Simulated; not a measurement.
**The substitutional impurity C_Mg in MgF2 (P4_2/mnm) at charge +1**

Aim: the structure, spin and electronic states of C_Mg in MgF2 (P4_2/mnm) with charge +1. The model is a cell of 72 host atoms with 1 Mg taken out and 1 C put in.

Program: an electronic-structure code. Level of theory: plane-wave PAW DFT, PBEsol; relaxation and single points of a defect supercell at fixed charge in a uniform background. Results are calculated unless marked as measured.

### 1. The structure

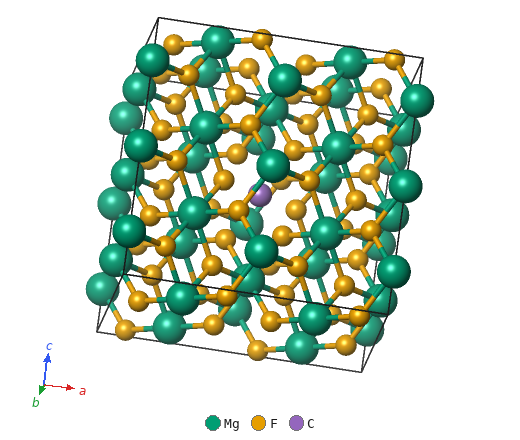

The starting structure, seen from a free direction (magnesium teal, fluorine orange, carbon purple). Some periodic images of atoms are drawn too.

The cell holds 72 atoms: 23 Mg, 48 F and 1 C. Its edges and angles: a = 9.279 Å, b = 9.279 Å, c = 9.191 Å, α = 90.0°, β = 90.0°, γ = 90.0°. It derives from MgF2 (space group P4_2/mnm). Nearest the centre at fractional (0.500, 0.500, 0.667): C68 at 0.00 Å, F15 at 1.99 Å, F71 at 1.99 Å, F28 at 2.00 Å, F54 at 2.00 Å, F34 at 2.00 Å, F48 at 2.00 Å, Mg62 at 3.06 Å. The cell carries charge +1.

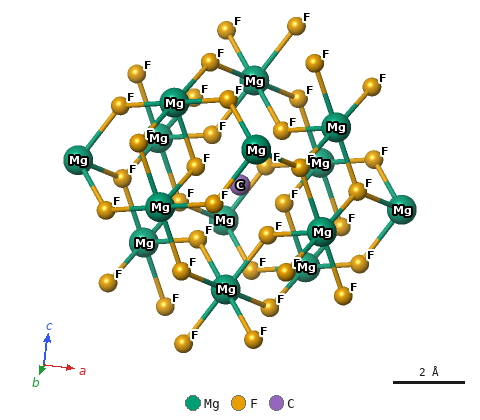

The atoms within 5 Å of the centre.

Known beforehand: the electronic dielectric constant, (2.03, 2.03, 2.06), and the static one, (5.73, 5.73, 4.84), from a response run on this crystal (DFPT, PBEsol) at that run's own cell.

The cell's shortest repeat is 9.2 Å.

The run is spin-polarised, with the moment locked to 1 μB.

### 2. Relaxation, PBEsol

Random displacements of about 0.05 Å break the site symmetry at the start, so that the relaxation can reach a distorted minimum if there is one. Forces are taken at one point at (¼, ¼, ¼). The cell holds 1 electron fewer than the neutral one, with a uniform background that keeps it neutral on the whole. The electron count is odd, so at least one spin is unpaired; this run locks the moment at 1 μB.

File qp1_M1.relax/input.yaml:

```yaml
crystal:
  lattice:
    - [9.27873723, 0.0, 0.0]
    - [0.0, 9.27873723, 0.0]
    - [0.0, 0.0, 9.19092355]
  atoms:
    - { symbol: Mg, position: [0.25, 0.25, 0.16666667] }
    - { symbol: Mg, position: [0.0, 0.0, 0.0] }
    - { symbol: F, position: [0.34826869, 0.34826869, 0.0] }
    - { symbol: F, position: [0.40173131, 0.09826869, 0.16666667] }
    - { symbol: F, position: [0.15173131, 0.15173131, 0.0] }
    - { symbol: F, position: [0.09826869, 0.40173131, 0.16666667] }
    - { symbol: Mg, position: [0.25, 0.25, 0.5] }
    - { symbol: Mg, position: [0.0, 0.0, 0.33333333] }
    - { symbol: F, position: [0.34826869, 0.34826869, 0.33333333] }
    - { symbol: F, position: [0.40173131, 0.09826869, 0.5] }
    - { symbol: F, position: [0.15173131, 0.15173131, 0.33333333] }
    - { symbol: F, position: [0.09826869, 0.40173131, 0.5] }
    - { symbol: Mg, position: [0.25, 0.25, 0.83333333] }
    - { symbol: Mg, position: [0.0, 0.0, 0.66666667] }
    - { symbol: F, position: [0.34826869, 0.34826869, 0.66666667] }
    - { symbol: F, position: [0.40173131, 0.09826869, 0.83333333] }
    - { symbol: F, position: [0.15173131, 0.15173131, 0.66666667] }
    - { symbol: F, position: [0.09826869, 0.40173131, 0.83333333] }
    - { symbol: Mg, position: [0.25, 0.75, 0.16666667] }
    - { symbol: Mg, position: [0.0, 0.5, 0.0] }
    - { symbol: F, position: [0.34826869, 0.84826869, 0.0] }
    - { symbol: F, position: [0.40173131, 0.59826869, 0.16666667] }
    - { symbol: F, position: [0.15173131, 0.65173131, 0.0] }
    - { symbol: F, position: [0.09826869, 0.90173131, 0.16666667] }
    - { symbol: Mg, position: [0.25, 0.75, 0.5] }
    - { symbol: Mg, position: [0.0, 0.5, 0.33333333] }
    - { symbol: F, position: [0.34826869, 0.84826869, 0.33333333] }
    - { symbol: F, position: [0.40173131, 0.59826869, 0.5] }
    - { symbol: F, position: [0.15173131, 0.65173131, 0.33333333] }
    - { symbol: F, position: [0.09826869, 0.90173131, 0.5] }
    - { symbol: Mg, position: [0.25, 0.75, 0.83333333] }
    - { symbol: Mg, position: [0.0, 0.5, 0.66666667] }
    - { symbol: F, position: [0.34826869, 0.84826869, 0.66666667] }
    - { symbol: F, position: [0.40173131, 0.59826869, 0.83333333] }
    - { symbol: F, position: [0.15173131, 0.65173131, 0.66666667] }
    - { symbol: F, position: [0.09826869, 0.90173131, 0.83333333] }
    - { symbol: Mg, position: [0.75, 0.25, 0.16666667] }
    - { symbol: Mg, position: [0.5, 0.0, 0.0] }
    - { symbol: F, position: [0.84826869, 0.34826869, 0.0] }
    - { symbol: F, position: [0.90173131, 0.09826869, 0.16666667] }
    - { symbol: F, position: [0.65173131, 0.15173131, 0.0] }
    - { symbol: F, position: [0.59826869, 0.40173131, 0.16666667] }
    - { symbol: Mg, position: [0.75, 0.25, 0.5] }
    - { symbol: Mg, position: [0.5, 0.0, 0.33333333] }
    - { symbol: F, position: [0.84826869, 0.34826869, 0.33333333] }
    - { symbol: F, position: [0.90173131, 0.09826869, 0.5] }
    - { symbol: F, position: [0.65173131, 0.15173131, 0.33333333] }
    - { symbol: F, position: [0.59826869, 0.40173131, 0.5] }
    - { symbol: Mg, position: [0.75, 0.25, 0.83333333] }
    - { symbol: Mg, position: [0.5, 0.0, 0.66666667] }
    - { symbol: F, position: [0.84826869, 0.34826869, 0.66666667] }
    - { symbol: F, position: [0.90173131, 0.09826869, 0.83333333] }
    - { symbol: F, position: [0.65173131, 0.15173131, 0.66666667] }
    - { symbol: F, position: [0.59826869, 0.40173131, 0.83333333] }
    - { symbol: Mg, position: [0.75, 0.75, 0.16666667] }
    - { symbol: Mg, position: [0.5, 0.5, 0.0] }
    - { symbol: F, position: [0.84826869, 0.84826869, 0.0] }
    - { symbol: F, position: [0.90173131, 0.59826869, 0.16666667] }
    - { symbol: F, position: [0.65173131, 0.65173131, 0.0] }
    - { symbol: F, position: [0.59826869, 0.90173131, 0.16666667] }
    - { symbol: Mg, position: [0.75, 0.75, 0.5] }
    - { symbol: Mg, position: [0.5, 0.5, 0.33333333] }
    - { symbol: F, position: [0.84826869, 0.84826869, 0.33333333] }
    - { symbol: F, position: [0.90173131, 0.59826869, 0.5] }
    - { symbol: F, position: [0.65173131, 0.65173131, 0.33333333] }
    - { symbol: F, position: [0.59826869, 0.90173131, 0.5] }
    - { symbol: Mg, position: [0.75, 0.75, 0.83333333] }
    - { symbol: C, position: [0.5, 0.5, 0.66666667] }
    - { symbol: F, position: [0.84826869, 0.84826869, 0.66666667] }
    - { symbol: F, position: [0.90173131, 0.59826869, 0.83333333] }
    - { symbol: F, position: [0.65173131, 0.65173131, 0.66666667] }
    - { symbol: F, position: [0.59826869, 0.90173131, 0.83333333] }
  host:
    repeats: [2, 2, 3]
    atoms:
      - { symbol: Mg, position: [0.5, 0.5, 0.5] }
      - { symbol: Mg, position: [0.0, 0.0, 0.0] }
      - { symbol: F, position: [0.69653738, 0.69653738, 0.0] }
      - { symbol: F, position: [0.80346262, 0.19653738, 0.5] }
      - { symbol: F, position: [0.30346262, 0.30346262, 0.0] }
      - { symbol: F, position: [0.19653738, 0.80346262, 0.5] }
total_charge: 1
basis:
  ecutwfc: 420
  xc_grid: 2
hamiltonian:
  xc: pbesol
  pseudopotentials: { kind: paw, paw: { folder: soft_1 }, xc_functional: pbe }
kpoints:
  mp_grid: { grid: [1, 1, 1], shift: [0.25, 0.25, 0.25] }
magnetization:
  spin_polarized: true
  initial_magnetization: 1
  spin_locking: { lock_magnetization: hard }
scf:
  occupations: { method: fixed }
  max_iter: 100
output:
  forces: true
  charged_corrections:
    epsilon: [2.03, 2.03, 2.06]
    static_epsilon: [5.73, 5.73, 4.84]
    defect_position: [0.5, 0.5, 0.666667]
relax:
  f_tol: 0.02
  max_steps: 80
  random_displacement: { amplitude: 0.05, seed: 8408 }
checkpoint:
  write: "../qp1_M1.relax.run"
  compress: false
  write_wavefunctions: true
  write_every: 100000
```

Launch:

```sh
> dft run input.yaml --threads 4 --pin off --max-ram 15073MiB --backend cpu --events-out ev --progress --plain --runs-dir out
```

Numbers of over 12 decimals in the logs are rounded to 6 here.

The program printed:

```text
[... repeated set-up lines and file paths are left out, and long positions are rounded to six places ...]
Engine: dft, aarch64-unknown-linux-gnu
Pseudopotentials: kind: paw
Pseudopotential: Mg, paw, valence charge 10, recommended cutoff 420 eV (normal), soft_1/Mg.paw
Pseudopotential: F, paw, valence charge 7, recommended cutoff 420 eV (normal), soft_1/F.paw
Pseudopotential: C, paw, valence charge 4, recommended cutoff 420 eV (normal), soft_1/C.paw
Functional definition: PBEsol
  exchange = pbesol_x
  correlation = pbesol_c
Crystal: 72 atoms, lattice volume = 791.292 Å³
Basis set: ecut = 420 eV, 15483 PW (Γ), exchange–correlation on 128×128×128 points (8 copies of the dense FFT grid, shifted against one another)
Bands: 357, of which v1, the nominal top of the filled ones, is band 285 counted from 1 (284 counted from 0)
Symmetry: 1 space group operations
k-points: 1
Non-local potential: Mg, projectors of the file, l = 0: 3, l = 1: 2, l = 2: 1
Non-local potential: F, projectors of the file, l = 0: 2, l = 1: 2, l = 2: 1
Non-local potential: C, projectors of the file, l = 0: 2, l = 1: 2, l = 2: 1
PAW form: soft (Blöchl's): semilocal exchange-correlation on the pseudo side does not see the compensation charge
PAW frozen core: Mg, regenerated for the run's functional, and the local potential with it (the file was generated under x = pbe(κ = 0.804, μ = 0.219515), c = pbe(β = 0.066725))
PAW frozen core: F, regenerated for the run's functional, and the local potential with it (the file was generated under x = pbe(κ = 0.804, μ = 0.219515), c = pbe(β = 0.066725))
PAW frozen core: C, regenerated for the run's functional, and the local potential with it (the file was generated under x = pbe(κ = 0.804, μ = 0.219515), c = pbe(β = 0.066725))
PAW one-centre angular grid: Mg, 110 points (default); XC on 64 Gauss nodes
PAW one-centre angular grid: F, 110 points (default); XC on 64 Gauss nodes
PAW one-centre angular grid: C, 110 points (default); XC on 64 Gauss nodes
Initial density: superposition of atomic densities (chi_scale 0.1, normalization cell, long waves kept (reshape's long-wave potential 0.47 eV rms))
Starting moments: Σ|m| = 1 μB on 72 of 72 sites
Initial wavefunctions: pseudopotential atomic-orbital guess
Functional: x = pbesol(κ = 0.804, μ = 0.123457), c = pbesol(β = 0.046)
SCF iter   1: F=—  HF=-82786.792164 eV  |F-HF|=—  |Δ(HF+E_count)|=         —  Δρ=6.09e-2 (↑5.67e-2 ↓6.09e-2)  dr2=9.00e1  dr2_m=2.25e-1  M=1.000 μB ∫|m|=1.056 μB  β_m=0.30  ethr=3.10e-3  ⟨swp⟩=5.0  Hψ=2104  notcnv=0  defer=138
preconditioner: auto → Resta (q_TF=auto, 2.582 Å⁻¹)  ε∞=3.0  [insulator: Δε(μ)=2.236 eV  Ē_g=18.095 eV  n_scr=250 (ndim 8)  ℏωp=25.9 eV  f_vac=0.006  ε∞_Penn≈3.0]
spin=Collinear: Resta preconditioning applied to the charge; magnetization (m = ρ↑ − ρ↓) channel mixes plain (no charge-response kernel on spin).
SCF iter   2: F=—  HF=-82766.746545 eV  |F-HF|=—  |Δ(HF+E_count)|=    2.00e1  Δρ=3.72e-2 (↑3.41e-2 ↓3.72e-2)  dr2=3.77e1  dr2_m=1.36e-1  M=1.000 μB ∫|m|=1.060 μB  β_m=0.52  ethr=3.10e-3  ⟨swp⟩=3.0  Hψ=1298  notcnv=0  defer=139
SCF iter   3: F=—  HF=-82755.471890 eV  |F-HF|=—  |Δ(HF+E_count)|=    1.13e1  Δρ=1.11e-2 (↑1.01e-2 ↓1.11e-2)  dr2=4.19e0  dr2_m=8.38e-3  M=1.000 μB ∫|m|=1.048 μB  β_m=0.60  ethr=3.10e-3  ⟨swp⟩=3.0  Hψ=1298  notcnv=0  defer=138
SCF iter   4: F=—  HF=-82754.854022 eV  |F-HF|=—  |Δ(HF+E_count)|=   6.18e-1  Δρ=2.19e-2 (↑6.01e-3 ↓2.19e-2)  dr2=5.02e0  dr2_m=6.99e-1  M=1.000 μB ∫|m|=1.142 μB  β_m=0.59  ethr=7.36e-4  ⟨swp⟩=3.0  Hψ=1151  notcnv=0  defer=141
SCF iter   5: F=—  HF=-82754.755158 eV  |F-HF|=—  |Δ(HF+E_count)|=   9.89e-2  Δρ=9.24e-3 (↑4.51e-3 ↓9.24e-3)  dr2=1.53e0  dr2_m=6.99e-2  M=1.000 μB ∫|m|=1.081 μB  β_m=0.50  ethr=7.36e-4  ⟨swp⟩=2.5  Hψ=1148  notcnv=0  defer=139
SCF iter   6: F=—  HF=-82754.467247 eV  |F-HF|=—  |Δ(HF+E_count)|=   2.88e-1  Δρ=5.57e-3 (↑1.43e-3 ↓5.57e-3)  dr2=4.11e-1  dr2_m=4.48e-2  M=1.000 μB ∫|m|=1.077 μB  β_m=0.65  ethr=2.69e-4  ⟨swp⟩=2.0  Hψ=1027  notcnv=0  defer=141
SCF iter   7: F=—  HF=-82754.437235 eV  |F-HF|=—  |Δ(HF+E_count)|=   3.00e-2  Δρ=9.88e-3 (↑7.31e-4 ↓9.88e-3)  dr2=1.33e0  dr2_m=1.85e-1  M=1.000 μB ∫|m|=1.103 μB  β_m=0.82  ethr=7.22e-5  ⟨swp⟩=2.0  Hψ=705  notcnv=0  defer=141  recentre
SCF iter   8: F=—  HF=-82754.449781 eV  |F-HF|=—  |Δ(HF+E_count)|=   1.25e-2  Δρ=4.72e-3 (↑1.34e-3 ↓4.72e-3)  dr2=2.93e-1  dr2_m=2.68e-2  M=1.000 μB ∫|m|=1.075 μB  β_m=0.75  ethr=7.22e-5  ⟨swp⟩=2.0  Hψ=672  notcnv=0  defer=141
SCF iter   9: F=—  HF=-82754.426257 eV  |F-HF|=—  |Δ(HF+E_count)|=   2.35e-2  Δρ=6.43e-3 (↑5.64e-4 ↓6.43e-3)  dr2=5.40e-1  dr2_m=7.29e-2  M=1.000 μB ∫|m|=1.074 μB  β_m=0.56  ethr=5.15e-5  ⟨swp⟩=2.0  Hψ=874  notcnv=0  defer=141
SCF iter  10: F=—  HF=-82754.425625 eV  |F-HF|=—  |Δ(HF+E_count)|=   6.32e-4  Δρ=8.59e-3 (↑4.22e-4 ↓8.59e-3)  dr2=1.05e0  dr2_m=1.32e-1  M=1.000 μB ∫|m|=1.092 μB  β_m=0.39  ethr=5.15e-5  ⟨swp⟩=1.5  Hψ=670  notcnv=0  defer=138
SCF iter  11: F=—  HF=-82754.417008 eV  |F-HF|=—  |Δ(HF+E_count)|=   8.62e-3  Δρ=4.64e-3 (↑1.84e-4 ↓4.64e-3)  dr2=2.99e-1  dr2_m=3.85e-2  M=1.000 μB ∫|m|=1.069 μB  β_m=0.40  ethr=5.15e-5  ⟨swp⟩=1.0  Hψ=577  notcnv=0  defer=137
[...]
relax step  10: F+E_penalty+E_count = -82758.55409543 eV  Δ(F+E_penalty+E_count) = -3.238e-1 eV  max|allowed force component| = 1.185e0 eV/Å  Δτ_max = 0.1000 Å  (6 SCF iters, dr2 threshold 1.00e-4 eV, accepted)
relax step  11: F+E_penalty+E_count = -82758.76653765 eV  Δ(F+E_penalty+E_count) = -2.124e-1 eV  max|allowed force component| = 3.826e-1 eV/Å  Δτ_max = 0.1500 Å  (6 SCF iters, dr2 threshold 1.00e-4 eV, accepted)
relax step  12: F+E_penalty+E_count = -82758.81129982 eV  Δ(F+E_penalty+E_count) = -4.476e-2 eV  max|allowed force component| = 6.254e-2 eV/Å  Δτ_max = 0.0727 Å  (6 SCF iters, dr2 threshold 1.52e-5 eV, accepted)
relax step  13: F+E_penalty+E_count = -82758.81392210 eV  Δ(F+E_penalty+E_count) = -2.622e-3 eV  max|allowed force component| = 2.660e-2 eV/Å  Δτ_max = 0.0263 Å  (7 SCF iters, accepted)
[...]
relax step  14: F+E_penalty+E_count = -82758.81435311 eV  Δ(F+E_penalty+E_count) = -4.310e-4 eV  max|allowed force component| = 1.065e-2 eV/Å  Δτ_max = 0.0078 Å  (6 SCF iters, accepted)
NSCF: frozen V_eff on 1 k-points
the band table was solved once a step of the walk had ended and its energy, with any forces and stress, was formed, with the checks that follow a solve (2919 applications of the Hamiltonian). They found nothing against the state; [...]
SCF converged after 6 iterations
Stability checked in part: among states of this total moment the steps that led to this state did not find it unstable. No probe was made; neither looks for a lower state of another moment (fixed_total_moment; see scf.lower_state_search)
Magnetization: 1.0000 μB (285.0000 up, 284.0000 down)
Absolute magnetization: 1.0417 μB (∫|ρ↑−ρ↓|, with the PAW one-centre terms)
Spin contamination: 0.0017 ħ² per cell (⟨S²⟩ above its minimum at these occupations)
Per-site moments (μB) at R_I (Å): [(-2.556794540468662e-6, 0.820033), (7.754676916078099e-7, 0.804743), (-5.325139888853924e-5, 0.808449), [... 69 left out ...]
Free energy (F): -82758.814353 eV
Harris-Foulkes:  -82758.814353 eV  (|F-HF|=1.23e-8)
Internal energy: -82758.814353 eV  (E = F + TS)
E sigma→0 (E₀):  -82758.814353 eV
Fermi energy:    4.098684 (↑ 4.098684, ↓ 2.593260) eV
--- Per-component energies (eV) ---
  E_band       = -9649.149580
  E_kinetic    = 11245.615202
  E_local      = -65398.385778  (includes V_loc(G=0)·N_el)
  E_nonlocal   = 8714.380026
  E_hartree    = 22916.813397
  E_xc         = -4315.066684
  E_vxc        = -5570.556222  (∫ρ·V_xc dr)
  E_paw        = -16278.021703  (= ΣΔE_a)
  E_vpaw       = -4473.863143  (= ΣTr[D̂ρ^β])
  E_aug_tail   = 0.030011  (compensation charges beyond the density's cutoff)
  E_ewald      = -39647.591006
  E_core_change = 3.412182  (= ΣΔE_core)
  E_smearing   = -0.000000  (= −TS)
  E_closure    = -0.000000  (closes the sum)
  E_deformation_potential = 12.680038  (in the stress; not in F)
  Σ components = -82758.814353   (vs F -82758.814353, Δ=0.00e0)
--- Forces (eV/Å), atoms counted from 1 ---
  atom   1  Mg    -0.00131237    -0.00051362    -0.00019277
  atom   2  Mg    -0.00014138     0.00037238    -0.00066977
  [... 12 atoms left out ...]
  atom  15  F      0.00021655     0.00090511     0.00044731
  [... 12 atoms left out ...]
  atom  28  F     -0.00748834     0.00307604    -0.00501686
  [... 5 atoms left out ...]
  atom  34  F     -0.00664734     0.00278741     0.00510688
  atom  35  F      0.00067313    -0.00067902    -0.00024378
  [... 12 atoms left out ...]
  atom  48  F      0.00014429    -0.00069411    -0.00441801
  [... 5 atoms left out ...]
  atom  54  F      0.00029604    -0.00027216     0.00434554
  [... 1 atom left out ...]
  atom  56  Mg     0.00039344    -0.00203541    -0.00378041
  [... 5 atoms left out ...]
  atom  62  Mg     0.00095345    -0.00101710     0.00312597
  [... 5 atoms left out ...]
  atom  68  C      0.00879348    -0.01064599     0.00041062
  [... 2 atoms left out ...]
  atom  71  F      0.00331539     0.00727616    -0.00005274
  [... 1 atom left out ...]
  max |Σ_I F_I| component: 1.13e-4 eV/Å
--- Charged-cell corrections in eV (Makov–Payne, q = +1.000 e, ε = [5.730, 5.730, 4.840]) ---
  F (periodic)     = -82758.814353  (uncorrected; the corrections below are reported, never added to it)
  E_corr1          = +0.406973  (monopole, q²α_M/2ε̄L, of the cell on which ε is isotropic)
  F Makov-Payne    = -82758.407380  (F + E_corr1; no measured alignment; for a localised charge, not one spread in a band: unchecked)
  no potential alignment in this run, which stands beside a crystal: run the host's input off dft write-host-input, and read the two finished runs by dft place-levels (neither reads a slab, a wire or a sheet, whose cell leaves a vacuum)
--- Band table (eV) ---
  k-point 0 ↑: bands = ["-68.8236", "-68.8224", "-68.7420", "-68.7415", [... 349 left out ...] "17.6619", "17.6989", "17.7188", "17.7529"]
  k-point 0 ↓: bands = ["-68.8232", "-68.8220", "-68.7419", "-68.7413", [... 349 left out ...] "17.6660", "17.7041", "17.7217", "17.7566"]
--- Relaxed structure (14 steps of the walk, 13 accepted, 0 SCFs on fresh bases) ---
  F+E_penalty+E_count = -82758.81435311 eV   max|allowed force component| = 1.065e-2 eV/Å
  atoms:
    - { symbol: Mg, position: [0.251277, 0.252208, 0.167111] }
    - { symbol: Mg, position: [0.001956, 0.006127, 0.002820] }
    [... 12 atoms left out ...]
    - { symbol: F, position: [0.340855, 0.345741, 0.667106] }
    [... 12 atoms left out ...]
    - { symbol: F, position: [0.418949, 0.595755, 0.547897] }
    [... 5 atoms left out ...]
    - { symbol: F, position: [0.418926, 0.595753, 0.786277] }
    - { symbol: F, position: [0.150231, 0.654631, 0.667101] }
    [... 12 atoms left out ...]
    - { symbol: F, position: [0.606280, 0.402687, 0.488645] }
    [... 5 atoms left out ...]
    - { symbol: F, position: [0.606255, 0.402659, 0.845591] }
    [... 1 atom left out ...]
    - { symbol: Mg, position: [0.512732, 0.486926, 0.005761] }
    [... 5 atoms left out ...]
    - { symbol: Mg, position: [0.512728, 0.486906, 0.328466] }
    [... 5 atoms left out ...]
    - { symbol: C, position: [0.493964, 0.555175, 0.667096] }
    [... 2 atoms left out ...]
    - { symbol: F, position: [0.618303, 0.631637, 0.667107] }
    [... 1 atom left out ...]
```

Wall time 7.4 min (4 threads of Arm Neoverse V1, shared host); peak memory 3.1 GiB.

(Part 1 of 2 ends here.)

[Logs are printed without paths, hosts, clocks, repeated set-up lines and the standing remarks that a program may print on its own settings, such as how far it seeks lower states.]

[Hosts, paths, dates, database ids (printed as entryN), source tags and the programs' standing remarks are cut or masked in the printed files.]

[A defect's name tells the site on which it was built; relaxed atoms can leave that site.]

[For some hosts the program warned that the k-mesh of the response run may be too coarse for force constants and the static dielectric constant; such warnings are not shown here.]
